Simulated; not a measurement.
# Screening in CsSn2Br5 (I4/mcm), part 2 of 2

Wanted: ε∞ of CsSn2Br5 (I4/mcm) from perturbation theory, a sum over states and the RPA step of G0W0, with cost.

Linear response on LDA, plane waves, PAW. Known limits of the many-body steps: not at the basis limit; no spin-orbit coupling.

So far. Step 2 (Response to a homogeneous field): One over ε∞ averages 0.21, somewhat under the quarter of exact exchange in PBE0. Step 3 (Independent-particle spectrum): The sum gives ε∞ = 5.91 and 5.30 without local fields.

## (3) Independent-particle spectrum (continued)

Level of this step: independent-particle optics on LDA, plane waves, PAW.

Independent particles, no local fields, Gaussian width 0.2 eV. ε₁ against photon energy:

```csv
photon energy (eV),xx=yy,zz
0,5.90,5.29
1,6.16,5.45
2,7.40,6.07
3,8.09,8.46
4,5.75,8.55
5,-0.514,1.37
6,-0.433,0.283
7,1.79,1.49
8,1.06,0.942
9,0.817,1.29
10,0.264,0.210
11,-0.104,-0.594
12,0.119,-0.0347
13,0.850,0.436
14,-1.14,-0.597
15,-0.386,-0.513
16,-0.211,-0.138
17,-0.0836,0.0128
18,0.0502,0.0741
19,0.146,0.162
20,0.251,0.222
21,0.331,0.303
22,0.435,0.445
23,0.554,0.546
24,0.566,0.547
25,0.350,0.332
```

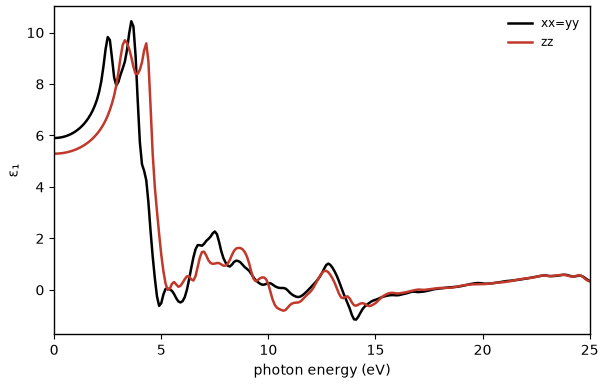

ε₁, plotted against photon energy.

## (4) RPA screening from the G0W0 run

Now the one-shot GW correction: screening in the RPA, then the self-energy of the levels asked for.

This step: G0W0 on LDA, plane waves, PAW.

Input file input.yaml:

```yaml
crystal:
  lattice:
    - [-4.2415, 4.2415, 7.64]
    - [4.2415, -4.2415, 7.64]
    - [4.2415, 4.2415, -7.64]
  atoms:
    - { symbol: Cs, position: [0.75, 0.75, 0.0] }
    - { symbol: Cs, position: [0.25, 0.25, 0.0] }
    - { symbol: Sn, position: [0.8191, 0.3191, 0.1382] }
    - { symbol: Sn, position: [0.3191, 0.1809, 0.5] }
    - { symbol: Sn, position: [0.1809, 0.6809, 0.8618] }
    - { symbol: Sn, position: [0.6809, 0.8191, 0.5] }
    - { symbol: Br, position: [0.5, 0.5, 0.0] }
    - { symbol: Br, position: [0.0, 0.0, 0.0] }
    - { symbol: Br, position: [0.7886, 0.2886, 0.8204] }
    - { symbol: Br, position: [0.2886, 0.4682, 0.5] }
    - { symbol: Br, position: [0.4682, 0.9682, 0.1796] }
    - { symbol: Br, position: [0.9682, 0.7886, 0.5] }
    - { symbol: Br, position: [0.7114, 0.5318, 0.5] }
    - { symbol: Br, position: [0.2114, 0.7114, 0.1796] }
    - { symbol: Br, position: [0.0318, 0.2114, 0.5] }
    - { symbol: Br, position: [0.5318, 0.0318, 0.8204] }
kpoints:
  mp_grid: { grid: [2, 2, 2] }
hamiltonian:
  xc: lda
scf:
  occupations: { method: fixed }
gw:
  n_empty_bands: 1065
  ecut_chi: 90.0
  qp_bands: [v4, c4]
  qp_kpoints: band_edges
  screening: { model: contour_deformation }
```

The run is started by

```bash
> dft run input.yaml --threads 3 --pin off --max-ram 92160MiB --backend cuda --events-out ev --progress --plain --runs-dir out --devices 1 --max-vram 13GiB  # rebuilt from the run's record
```

Numbers of over 12 decimals in the logs are rounded to 6 here.

Log:

```text
GPUs: using 1 of 1 available (devices: 1).
[...]
concurrent solve slots: 2 of 3 are kept, ahead of what memory takes: no pass of the eigensolver takes more rounds on 2
[...]
GPU FFT provider: cuFFT
GPU libraries: cuBLAS 13.8.2, cuFFT 12.4.0, cuSOLVER 12.3.4
Crystal: 16 atoms, lattice volume = 549.784 Å³
Basis set: ecut = 420 eV, 10805 PW (Γ)
[...]
0    76      6.8147    -7.9826    -3.5782   -12.3448  0.7870     7.6090     7.5987  root
[...]
3    73      5.5205    -7.4248    -3.5777   -11.7419  0.7891     6.2683     6.2599  root
     3    74      5.9568    -8.6249    -3.4586   -12.8437  0.7865     6.7260     6.7171  root
     3    75      6.2021    -7.1386    -3.5191   -11.4114  0.7969     6.9646     6.9557  root
     3    76      6.8454    -8.7846    -3.4129   -12.9785  0.7882     7.6364     7.6264  root
[key lines of the parts left out:]
SCF converged after 7 iterations
Free energy (F): -61482.872732 eV
Fermi energy:    3.229121 eV
```

Wall time 31 s (1 × NVIDIA H100 80GB HBM3 (shared by 6 runs) with 3 threads of AMD EPYC 7R13 (Zen 3), shared host); peak memory 3.2 GiB.

Numbers from this step:

```
bands summed                                 : 1137
RPA ε∞ on this mesh (eigenvalues)            : 3.628, 5.141, 5.141
plane waves in the screening matrix          : 1071
G0W0 gap on the mesh                         : 3.569 eV
k of the valence top                         : 0, 0, -0.5
k of the conduction bottom                   : -0.5, -0.5, -0.5
starting gap on the mesh                     : 2.291 eV
least direct G0W0 gap on the computed points : 3.753 eV
```

The gap on the mesh goes from 2.29 eV to 3.57 eV, a correction of +1.28 eV, though a band edge has moved to another state.

Mean over the mesh in bins of 0.25 1/Å. The static inverse dielectric function, diagonal by length of q+G:

```csv
length of q+G (Å⁻¹),"static inverse dielectric function, diagonal"
0.45,0.279
0.79,0.365
1.05,0.444
1.27,0.507
1.51,0.572
1.75,0.632
2.02,0.696
2.28,0.748
2.50,0.785
2.73,0.817
3.00,0.848
3.27,0.873
3.50,0.894
3.74,0.913
3.99,0.930
4.24,0.945
4.50,0.957
4.74,0.967
```

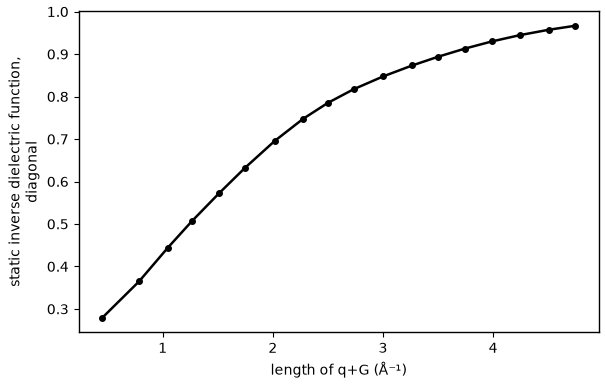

Static inverse dielectric function, diagonal against length of q+G.

## (5) The values together

Times are wall times on 1 × NVIDIA H100 80GB HBM3 (shared by 6 runs) with 3 threads of AMD EPYC 7R13 (Zen 3), shared host, good to a factor of about two.

```csv
method,mesh,"ε∞, low",middle,high,mean,time
perturbation theory (local fields and xc kernel),4×4×4 (response on 216 points),3.85,5.30,5.30,4.81,2.1 min
sum over states (no local fields),4×4×4,5.30,5.91,5.91,5.71,2.4 min
"RPA with local fields, on the GW mesh",2×2×2,3.63,5.14,5.14,4.64,31 s
```

## (6) What came out

| Property | Result |
| --- | --- |
| perturbation theory (local fields and xc kernel) | 3.85, 5.30, 5.30 |
| sum over states (no local fields) | 5.30, 5.91, 5.91 |
| RPA with local fields, on the GW mesh | 3.63, 5.14, 5.14 |

Mean Born effective charge: Cs1 1.41, Sn3 3.22, Br7 -2.11, Br9 -1.43 e. Distinct peaks of the ε₂ (xx=yy) stand at 3.9, 7.8 and 13.4 eV; the one at 3.9 eV is strongest. Distinct peaks of the loss function (xx=yy) stand at 6.3, 12.1 and 19.0 eV; the one at 19 eV is strongest. The sum without local fields gives 5.71 in the mean against 4.81 by perturbation theory; local fields lower ε∞ and the xc kernel gives part of it back, though the sum also carries the error of its own mesh. The RPA values on the 2×2×2 mesh average 0.96 times those of perturbation theory (means 4.64 and 4.81, which can hide unlike anisotropies). Without the xc kernel RPA should lie a little lower, as the mean does. LDA usually puts the gap too low, which tends to raise ε∞. Ions are clamped, so the lattice part of the static constant is not in these numbers.

[Paths, hosts, dates, memory and timing lines, banners, echoed tables and standing remarks are left out of the program output.]

[Logs are printed without paths, hosts, clocks, repeated set-up lines and the standing remarks that a program may print on its own settings, such as how far it seeks lower states.]

[Runs of the session that timed out or met a known fault of the program may be left out.]

[Cells called generated may have been cut or substituted from an entry of the Crystallography Open Database or the Materials Project.]

[Hosts, paths, dates, database ids (printed as entryN), source tags and the programs' standing remarks are cut or masked in the printed files.]
